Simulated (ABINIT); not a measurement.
# TaAgO3 (R3c): G0W0 on several meshes in ABINIT

Aim: the GW shift of TaAgO3 (R3c) against the k mesh.

Program: ABINIT 10.8.3. Level of theory: LDA and many-body steps on it, plane waves. Results are calculated unless marked as measured.

### 1. Set-up

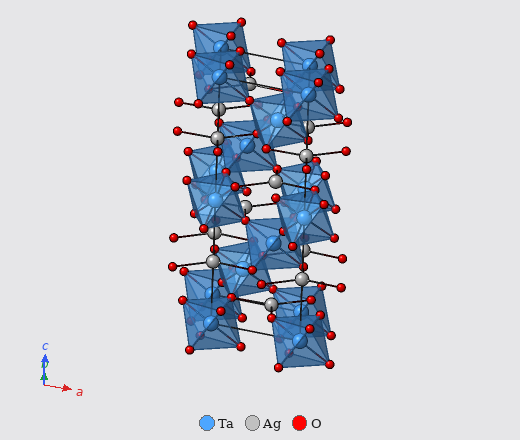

Start, viewed slightly off an axis; tantalum blue, silver light grey, oxygen red. This picture shows the conventional cell, with its axes. Some periodic images of atoms are drawn too.

Structure file:

```cif
data_structure
_symmetry_space_group_name_H-M 'P 1'
_symmetry_Int_Tables_number 1
_cell_length_a 5.5758
_cell_length_b 5.5758
_cell_length_c 5.5758
_cell_angle_alpha 59.435
_cell_angle_beta 59.435
_cell_angle_gamma 59.435
_cell_volume 121.00
loop_
_atom_site_label
_atom_site_type_symbol
_atom_site_fract_x
_atom_site_fract_y
_atom_site_fract_z
_atom_site_occupancy
Ta1 Ta 0.00000 0.00000 0.00000 1
Ta2 Ta 0.50000 0.50000 0.50000 1
Ag3 Ag 0.24920 0.24920 0.24920 1
Ag4 Ag 0.74920 0.74920 0.74920 1
O5 O 0.81080 0.70090 0.24130 1
O6 O 0.24130 0.81080 0.70090 1
O7 O 0.70090 0.24130 0.81080 1
O8 O 0.74130 0.20090 0.31080 1
O9 O 0.20090 0.31080 0.74130 1
O10 O 0.31080 0.74130 0.20090 1
```

The cell and positions come from the Crystallography Open Database and are kept as given unless a step says otherwise. Spin-orbit coupling is left out unless a step names it.

### 2. Empty states on the mesh, 4×4×4 mesh, 369 bands

This step: ABINIT 10.8.3; DFT, LDA, plane waves, norm-conserving pseudopotentials.

The sums over transitions need many empty states on a uniform mesh; this step solves for them.

run.abi

```
acell 3*1.0 Angstrom
rprim 
  2.764050000011 1.595825011582 4.571966666692
  -2.764050000011 1.595825011582 4.571966666692
  -0.000000000000 -3.191650023098 4.571966666716
ntypat 3
znucl 73 47 8
natom 10
typat 1 1 2 2 3 3 3 3 3 3
xred 
  0.000000000000 0.000000000000 0.000000000000
  0.500000000000 0.500000000000 0.500000000000
  0.249200000000 0.249200000000 0.249200000000
  0.749200000000 0.749200000000 0.749200000000
  0.810800000000 0.700900000000 0.241300000000
  0.241300000000 0.810800000000 0.700900000000
  0.700900000000 0.241300000000 0.810800000000
  0.741300000000 0.200900000000 0.310800000000
  0.200900000000 0.310800000000 0.741300000000
  0.310800000000 0.741300000000 0.200900000000
pp_dirpath "pseudos"
pseudos "Ta.upf, Ag.upf, O.upf"
ecut 39
ngkpt 4 4 4
nshiftk 1
shiftk 0 0 0
kptopt 1
chksymbreak 0
iscf -2
irdden 1
istwfk *1
nband 369
nbdbuf 32
tolwfr 1e-09
nstep 60
prtvol 0
indata_prefix "in"
outdata_prefix "out"
tmpdata_prefix "tmp"
```

Launch:

```console
$ OMP_NUM_THREADS=1 mpirun -n 4 abinit run.abi > log
```

Numbers of over 12 decimals in the logs are rounded to 6 here.

Output:

```text
.Version 10.8.3 of ABINIT. v10.8.2 released Aug 2026.

 Symmetries : space group R3 c (#161); Bravais hR (rhombohedral)
[... echo of the input left out ...]
== DATASET  1 ==================================================================
-   mpi_nproc: 4, omp_nthreads: 1 (-1 if OMP is not activated)

--- !DatasetInfo
iteration_state: {dtset: 1, }
dimensions: {natom: 10, nkpt: 13, mband: 369, nsppol: 1, nspinor: 1, nspden: 1, mpw: 9534, }
cutoff_energies: {ecut:  39.0, pawecutdg:  -1.0, }
[...]
3.80459    3.80839    3.80839    3.83173    3.83173    3.86693    3.86693    3.86964
   3.88974    3.89210    3.89212    3.92125    3.94370    3.94866    3.94936    4.00173
   4.00930
 prteigrs : prtvol=0 or 1, do not print more k-points.

== END DATASET(S) ==============================================================
================================================================================

 -outvars: echo values of variables after computation  --------
            nband         369
             nkpt          13
          spgroup         161
 [... the other variables as echoed above ...]

 Calculation completed.
```

Run time: 19 min. Hardware: 4 MPI ranks of Arm Neoverse V1, shared host; peak memory 1.1 GiB; 75 min of CPU time.

Numbers from this step:

```yaml
gap: 1.976 eV
k_of_the_valence_top: -0.25, 0.25, 0.25
k_of_the_conduction_bottom: 0.5, 0.5, 0
least_direct_gap: 2.048 eV
k_points_computed: 13
lowest_point_of_the_top_converged_band_above_the_valence_top: 92.5443 eV
```

On this mesh the gap is 1.976 eV.

The density comes from a self-consistent run that is not shown.

### 3. Screening, 4×4×4 mesh, 167 bands, screening to 114.3 eV

The RPA dielectric matrix is built and inverted for each q.

This step: RPA screening on LDA, plane waves, norm-conserving pseudopotentials.

run.abi: that of step 2 with these lines changed.

```diff
@@ -28,10 +28,11 @@
 chksymbreak 0
-iscf -2
-irdden 1
 istwfk *1
-nband 369
-nbdbuf 32
-tolwfr 1e-09
-nstep 60
-prtvol 0
+occopt 1
+irdwfk 1
+optdriver 3
+nband 167
+ecuteps 4.2
+inclvkb 2
+awtr 1
+symchi 1
 indata_prefix "in"
```

Output:

```text
.Version 10.8.3 of ABINIT. v10.8.2 released Aug 2026.

 Symmetries : space group R3 c (#161); Bravais hR (rhombohedral)
[... echo of the input left out ...]
== DATASET  1 ==================================================================
-   mpi_nproc: 4, omp_nthreads: 1 (-1 if OMP is not activated)

--- !DatasetInfo
iteration_state: {dtset: 1, }
dimensions: {natom: 10, nkpt: 13, mband: 167, nsppol: 1, nspinor: 1, nspden: 1, mpw: 9534, }
cutoff_energies: {ecut:  39.0, pawecutdg:  -1.0, }
electrons: {nelect:   1.00000000E+02, charge:   0.00000000E+00, occopt:   1.00000000E+00, tsmear:   1.00000000E-02, }

 SCREENING: Calculation of the susceptibility and dielectric matrices

 Based on a program developped by R.W. Godby, V. Olevano, G. Onida, and L. Reining.
 Incorporated in ABINIT by V. Olevano, G.-M. Rignanese, and M. Torrent.
.Using double precision arithmetic ; gwpc =  8

[... cell and pseudopotentials left out ...]
--------------------------------------------------------------------------------

 ==== K-mesh for the wavefunctions ====
 Number of points in the irreducible wedge :    13
[... list of points left out ...]
 Together with  6 symmetry operations and time-reversal symmetry
 yields    64 points in the full Brillouin Zone.

 ==== Q-mesh for the screening function ====
 Number of points in the irreducible wedge :    13
[... list of points left out ...]
 Together with  6 symmetry operations and time-reversal symmetry
 yields    64 points in the full Brillouin Zone.

 setmesh: FFT mesh size selected  =    40x   40x   40
          total number of points  =        64000

 vcoul_init : cutoff-mode = AUXILIARY_FUNCTION
 q-points for optical limit:   1
     1)      0.000010    0.000020    0.000030

- screening: taking advantage of time-reversal symmetry
- Maximum band index for partially occupied states nbvw = 50
- Remaining bands to be divided among processors   nbcw = 117
- Number of bands treated by each node ~29

 Number of electrons calculated from density =  100.0000; Expected =  100.0000
 average of density, n =  0.122467
 r_s =    1.2492
 omega_plasma =   33.7571 [eV]

 calculating chi0 at frequencies [eV] :
  1    0.000000E+00    0.000000E+00
  2    0.000000E+00    3.375706E+01

--------------------------------------------------------------------------------
  q-point number  1        q = ( 0.000000, 0.000000, 0.000000) [r.l.u.]
--------------------------------------------------------------------------------
[... chi0 elements left out ...]
 For q-point:  0.000010 0.000020 0.000030
  dielectric constant =   6.7249
  dielectric constant without local fields =   7.0627

  Average fulfillment of the sum rule on Im[epsilon] for q-point    1 :     50.20  [%]
[... wings left out ...]
  q-point number  2        q = ( 0.250000, 0.000000, 0.000000) [r.l.u.]
--------------------------------------------------------------------------------
[... chi0 elements left out ...]
  Average fulfillment of the sum rule on Im[epsilon] for q-point    2 :     61.97  [%]

 [... 11 further q-points ...]
```

Wall time 19 min (4 MPI ranks); peak memory 5.6 GiB; 75 min of CPU time.

This step gave:

```yaml
eps_infinity_with_local_fields_on_this_mesh_along_the_program_s_q_direction: 6.725
the_same_without_local_fields: 7.063
plasma_frequency: 33.76 eV
plane_waves_in_the_screening_matrix: 331
```

Local fields lower ε∞ by 5 %.

### 4. 4×4×4

The self-energy is evaluated for the states that the input lists, and the levels follow from it, in one-shot runs by the linearised quasiparticle equation.

This step: G0W0 on LDA, plane waves, norm-conserving pseudopotentials.

run.abi: that of step 3 with these lines changed.

```diff
@@ -31,8 +31,19 @@
 irdwfk 1
-optdriver 3
+optdriver 4
 nband 167
+gwcalctyp 0
+ecutsigx 39
+symsigma 1
+nkptgw 3
+kptgw 
+  -0.2500000000 0.2500000000 0.2500000000
+  0.5000000000 0.5000000000 0.0000000000
+  0.0000000000 0.0000000000 0.0000000000
+bdgw 
+  49 52
+  49 52
+  49 53
 ecuteps 4.2
-inclvkb 2
-awtr 1
-symchi 1
+irdscr 1
+ppmodel 1
 indata_prefix "in"
```

Output:

```text
.Version 10.8.3 of ABINIT. v10.8.2 released Aug 2026.

 Symmetries : space group R3 c (#161); Bravais hR (rhombohedral)
[... echo of the input left out ...]
== DATASET  1 ==================================================================
-   mpi_nproc: 4, omp_nthreads: 1 (-1 if OMP is not activated)

--- !DatasetInfo
iteration_state: {dtset: 1, }
dimensions: {natom: 10, nkpt: 13, mband: 167, nsppol: 1, nspinor: 1, nspden: 1, mpw: 9534, }
cutoff_energies: {ecut:  39.0, pawecutdg:  -1.0, }
electrons: {nelect:   1.00000000E+02, charge:   0.00000000E+00, occopt:   1.00000000E+00, tsmear:   1.00000000E-02, }

 SIGMA: Calculation of the GW corrections

 Based on a program developped by R.W. Godby, V. Olevano, G. Onida, and L. Reining.
 Incorporated in ABINIT by V. Olevano, G.-M. Rignanese, and M. Torrent.
.Using double precision arithmetic ; gwpc =  8

[... cell and pseudopotentials left out ...]
--------------------------------------------------------------------------------

 ==== K-mesh for the wavefunctions ====
 Number of points in the irreducible wedge :    13
[... list of points left out ...]
 Together with  6 symmetry operations and time-reversal symmetry
 yields    64 points in the full Brillouin Zone.

 ==== Q-mesh for screening function ====
 Number of points in the irreducible wedge :    13
[... list of points left out ...]
 Together with  6 symmetry operations and time-reversal symmetry
 yields    64 points in the full Brillouin Zone.

 vcoul_init : cutoff-mode = AUXILIARY_FUNCTION
 q-points for optical limit:   1
     1)      0.000010    0.000020    0.000030
 setmesh: FFT mesh size selected  =    60x   60x   60
          total number of points  =       216000

 Number of electrons calculated from density =  100.0000; Expected =  100.0000
 average of density, n =  0.122467
 r_s =    1.2492
 omega_plasma =   33.7571 [eV]

 === KS Band Gaps ===
  >>>> For spin  1
   Minimum direct gap =   2.0481 [eV], located at k-point      :   0.5000  0.5000  0.0000
   Fundamental gap    =   1.9763 [eV], Top of valence bands at :  -0.2500  0.2500  0.2500
                                       Bottom of conduction at :   0.5000  0.5000  0.0000
 SIGMA fundamental parameters:
 PLASMON POLE MODEL  1
 number of plane-waves for SigmaX                 9481
 number of plane-waves for SigmaC and W            331
 number of plane-waves for wavefunctions          9481
 number of bands                                   167
 number of independent spin polarizations            1
 number of spinorial components                      1
 number of k-points in IBZ                          13
 number of q-points in IBZ                          13
 number of symmetry operations                       6
 number of k-points in BZ                           64
 number of q-points in BZ                           64
 number of frequencies for dSigma/dE                 9
 frequency step for dSigma/dE [eV]                0.25
 number of omega for Sigma on real axis              0
 max omega for Sigma on real axis  [eV]           0.00
 zcut for avoiding poles [eV]                     0.10

 EPSILON^-1 parameters (SCR file):
 dimension of the eps^-1 matrix on file            331
 dimension of the eps^-1 matrix used               331
 number of plane-waves for wavefunctions          9481
 number of bands                                   167
 number of q-points in IBZ                          13
 number of frequencies                               2
 number of real frequencies                          1
 number of imag frequencies                          1

 matrix elements of self-energy operator (all in [eV])

 Perturbative Calculation

--- !SelfEnergy_ee
iteration_state: {dtset: 1, }
kpoint     : [  -0.250,    0.250,    0.250, ]
spin       : 1
KS_gap     :    2.726
QP_gap     :    4.628
Delta_QP_KS:    1.902
data: !SigmaeeData |
     Band     E0 <VxcDFT>   SigX SigC(E0)      Z dSigC/dE  Sig(E)    E-E0       E
       49   6.419 -22.885 -28.550   5.236   0.798  -0.254 -23.227  -0.342   6.077
       50   6.582 -23.337 -29.095   5.300   0.799  -0.252 -23.703  -0.365   6.216
       51   9.308 -16.095 -10.350  -3.882   0.825  -0.213 -14.559   1.536  10.844
       52  10.507 -16.597 -10.557  -4.071   0.818  -0.222 -14.986   1.611  12.118

--- !SelfEnergy_ee
iteration_state: {dtset: 1, }
kpoint     : [   0.500,    0.500,    0.000, ]
spin       : 1
KS_gap     :    2.048
QP_gap     :    3.949
Delta_QP_KS:    1.901
data: !SigmaeeData |
     Band     E0 <VxcDFT>   SigX SigC(E0)      Z dSigC/dE  Sig(E)    E-E0       E
       49   6.487 -23.212 -28.902   5.217   0.800  -0.250 -23.590  -0.378   6.109
       50   6.510 -23.311 -29.091   5.296   0.800  -0.251 -23.698  -0.387   6.123
[...]
--- !SelfEnergy_ee
iteration_state: {dtset: 1, }
kpoint     : [   0.000,    0.000,    0.000, ]
spin       : 1
KS_gap     :    2.209
QP_gap     :    3.555
Delta_QP_KS:    1.346
data: !SigmaeeData |
     Band     E0 <VxcDFT>   SigX SigC(E0)      Z dSigC/dE  Sig(E)    E-E0       E
[...]
51   8.631 -14.819  -9.749  -3.601   0.834  -0.199 -13.594   1.225   9.856
       52   8.757 -16.237 -10.688  -3.770   0.830  -0.204 -14.760   1.476  10.233
       53   8.757 -16.237 -10.688  -3.770   0.830  -0.204 -14.760   1.476  10.233

== END DATASET(S) ==============================================================
================================================================================

 -outvars: echo values of variables after computation  --------
           etotal      0.0000000000E+00
            nband         167
             nkpt          13
          spgroup         161
 [... the other variables as echoed above ...]

 Calculation completed.
```

Run time: 94 s. Hardware: 4 MPI ranks; peak memory 3.6 GiB.

Numbers from this step:

```
G0W0 gap on the points computed              : 3.555 eV
starting gap on the mesh                     : 1.976 eV
k of the valence top                         : 0, 0, 0
k of the conduction bottom                   : 0, 0, 0
Z at the valence top                         : 0.786
Z at the conduction bottom                   : 0.834
least direct G0W0 gap on the computed points : 3.555 eV
```

The gap on the mesh goes from 1.98 eV to 3.55 eV, a correction of +1.58 eV.

### 5. Empty states on the mesh, 2×2×2 mesh, 183 bands

This step: DFT, LDA, plane waves, norm-conserving pseudopotentials.

run.abi: that of step 4 with these lines changed.

```diff
@@ -23,3 +23,3 @@
 ecut 39
-ngkpt 4 4 4
+ngkpt 2 2 2
 nshiftk 1
@@ -28,22 +28,10 @@
 chksymbreak 0
+iscf -2
+irdden 1
 istwfk *1
-occopt 1
-irdwfk 1
-optdriver 4
-nband 167
-gwcalctyp 0
-ecutsigx 39
-symsigma 1
-nkptgw 3
-kptgw 
-  -0.2500000000 0.2500000000 0.2500000000
-  0.5000000000 0.5000000000 0.0000000000
-  0.0000000000 0.0000000000 0.0000000000
-bdgw 
-  49 52
-  49 52
-  49 53
-ecuteps 4.2
-irdscr 1
-ppmodel 1
+nband 183
+nbdbuf 16
+tolwfr 1e-09
+nstep 60
+prtvol 0
 indata_prefix "in"
```

Output:

```text
.Version 10.8.3 of ABINIT. v10.8.2 released Aug 2026.

 Symmetries : space group R3 c (#161); Bravais hR (rhombohedral)
[... echo of the input left out ...]
== DATASET  1 ==================================================================
-   mpi_nproc: 4, omp_nthreads: 1 (-1 if OMP is not activated)

--- !DatasetInfo
iteration_state: {dtset: 1, }
dimensions: {natom: 10, nkpt: 4, mband: 183, nsppol: 1, nspinor: 1, nspden: 1, mpw: 9516, }
cutoff_energies: {ecut:  39.0, pawecutdg:  -1.0, }
[...]
2.02056    2.02575    2.02764    2.04163    2.04163    2.05102    2.05793    2.06846
   2.06846    2.08191    2.08191    2.12123    2.12123    2.13213    2.15635    2.15635
   2.16355    2.16357    2.17219    2.17856    2.17862    2.19456    2.22020
 prteigrs : prtvol=0 or 1, do not print more k-points.

== END DATASET(S) ==============================================================
================================================================================

 -outvars: echo values of variables after computation  --------
            nband         183
             nkpt           4
          spgroup         161
 [... the other variables as echoed above ...]

 Calculation completed.
```

It took 90 s on 4 MPI ranks; peak memory 0.52 GiB; 6 min of CPU time.

This step gave:

```
gap                                                           : 2.024 eV
k of the valence top                                          : 0.5, 0, 0
k of the conduction bottom                                    : 0.5, 0.5, 0
least direct gap                                              : 2.048 eV
k points computed                                             : 4
lowest point of the top converged band, above the valence top : 48.95 eV
```

On this mesh the gap is 2.024 eV.

### 6. Screening, 2×2×2 mesh, 167 bands, screening to 114.3 eV

This step: RPA screening on LDA, plane waves, norm-conserving pseudopotentials.

run.abi: that of step 5 with these lines changed.

```diff
@@ -28,10 +28,11 @@
 chksymbreak 0
-iscf -2
-irdden 1
 istwfk *1
-nband 183
-nbdbuf 16
-tolwfr 1e-09
-nstep 60
-prtvol 0
+occopt 1
+irdwfk 1
+optdriver 3
+nband 167
+ecuteps 4.2
+inclvkb 2
+awtr 1
+symchi 1
 indata_prefix "in"
```

Output:

```text
.Version 10.8.3 of ABINIT. v10.8.2 released Aug 2026.

 Symmetries : space group R3 c (#161); Bravais hR (rhombohedral)
[... echo of the input left out ...]
== DATASET  1 ==================================================================
-   mpi_nproc: 4, omp_nthreads: 1 (-1 if OMP is not activated)

--- !DatasetInfo
iteration_state: {dtset: 1, }
dimensions: {natom: 10, nkpt: 4, mband: 167, nsppol: 1, nspinor: 1, nspden: 1, mpw: 9516, }
cutoff_energies: {ecut:  39.0, pawecutdg:  -1.0, }
electrons: {nelect:   1.00000000E+02, charge:   0.00000000E+00, occopt:   1.00000000E+00, tsmear:   1.00000000E-02, }

 SCREENING: Calculation of the susceptibility and dielectric matrices

 Based on a program developped by R.W. Godby, V. Olevano, G. Onida, and L. Reining.
 Incorporated in ABINIT by V. Olevano, G.-M. Rignanese, and M. Torrent.
.Using double precision arithmetic ; gwpc =  8

[... cell and pseudopotentials left out ...]
--------------------------------------------------------------------------------

 ==== K-mesh for the wavefunctions ====
 Number of points in the irreducible wedge :     4
[... list of points left out ...]
 Together with  6 symmetry operations and time-reversal symmetry
 yields     8 points in the full Brillouin Zone.

 ==== Q-mesh for the screening function ====
 Number of points in the irreducible wedge :     4
[... list of points left out ...]
 Together with  6 symmetry operations and time-reversal symmetry
 yields     8 points in the full Brillouin Zone.

 setmesh: FFT mesh size selected  =    40x   40x   40
          total number of points  =        64000

 vcoul_init : cutoff-mode = AUXILIARY_FUNCTION
 q-points for optical limit:   1
     1)      0.000010    0.000020    0.000030

- screening: taking advantage of time-reversal symmetry
- Maximum band index for partially occupied states nbvw = 50
- Remaining bands to be divided among processors   nbcw = 117
- Number of bands treated by each node ~29

 Number of electrons calculated from density =  100.0000; Expected =  100.0000
 average of density, n =  0.122467
 r_s =    1.2492
 omega_plasma =   33.7571 [eV]

 calculating chi0 at frequencies [eV] :
  1    0.000000E+00    0.000000E+00
  2    0.000000E+00    3.375706E+01

--------------------------------------------------------------------------------
  q-point number  1        q = ( 0.000000, 0.000000, 0.000000) [r.l.u.]
--------------------------------------------------------------------------------
[... chi0 elements left out ...]
 For q-point:  0.000010 0.000020 0.000030
  dielectric constant =   8.5437
  dielectric constant without local fields =   8.9895

  Average fulfillment of the sum rule on Im[epsilon] for q-point    1 :     50.12  [%]
[... wings left out ...]
  q-point number  2        q = ( 0.500000, 0.000000, 0.000000) [r.l.u.]
--------------------------------------------------------------------------------
[... chi0 elements left out ...]
  Average fulfillment of the sum rule on Im[epsilon] for q-point    2 :     56.62  [%]

 [... 2 further q-points ...]
```

Elapsed: 1.9 min, on 4 MPI ranks; peak memory 2.4 GiB; 7.5 min of CPU time.

Numbers from this step:

| Property | Result |
| --- | --- |
| ε∞ with local fields, on this mesh, along the program's q direction | 8.544 |
| the same without local fields | 8.989 |
| plasma frequency | 33.76 eV |
| plane waves in the screening matrix | 331 |

(Continued in part 2 of 2.)

[Paths, hosts, dates, memory and timing lines, banners, echoed tables and standing remarks are left out of the program output.]

[Logs are printed without paths, hosts, clocks, repeated set-up lines and the standing remarks that a program may print on its own settings, such as how far it seeks lower states.]

[Runs of the session that timed out or met a known fault of the program may be left out.]

[Hosts, paths, dates, database ids (printed as entryN), source tags and the programs' standing remarks are cut or masked in the printed files.]

[G0W0 gaps are taken among the corrected bands and points alone; a level outside them can change the order at an edge.]

[Where the unnamed code stands beside ABINIT at settings called matched, ABINIT's density can come from a denser mesh and the files from another edition; pairs whose starting gaps differed by over 0.03 eV were left out, so agreement reads better than it is.]
